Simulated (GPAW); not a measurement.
# The Zn K edge of ZnO

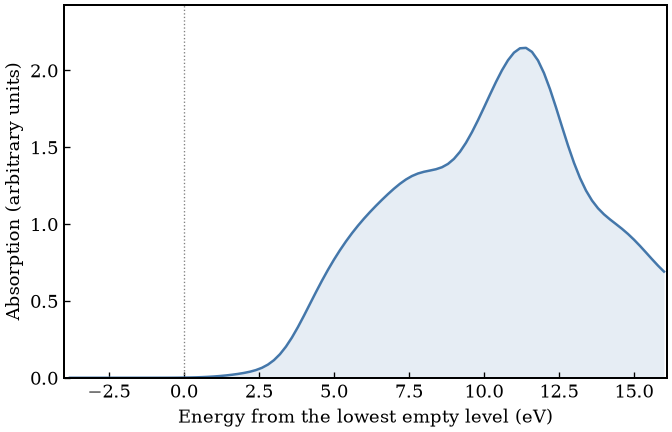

Zincite (ZnO), hexagonal, space group P6₃mc (No. 186), a = 3.249 Å and c = 5.206 Å. The absorbing Zn atom has four O at 1.97 Å as nearest neighbours. GPAW gave the spectrum, with revPBE and dipole transitions into the empty bands. One of the 12 atoms of the repeated cell carries a full core hole. Each line is drawn as a Gaussian of 1.67 eV full width that widens to 3.5 eV at 25 eV.

The curve maps the empty p states around the Zn atom, as the electron comes from a 1s level. The curve peaks 11.3 eV above the lowest empty level. Half of the greatest height is reached at 6.2 eV. Only 5.6 Å part a hole from its images, so a larger cell could change the shape somewhat.

Unless a measurement is named, the values are calculated.

Run times and hardware (GPAW, revPBE, ZnO, cutoff 500 eV), all on 4 MPI ranks of Arm Neoverse V2, shared host:

| run | atoms | k-mesh | spectrum's k-mesh | empty bands | core hole | wall time |
| --- | --- | --- | --- | --- | --- | --- |
| SCF | 4 | 9×9×5 | – | – | – | 17 s |
| core-level spectrum | 12 | 4×4×4 | 5×5×5 | 88 | FCH | 3.3 min |
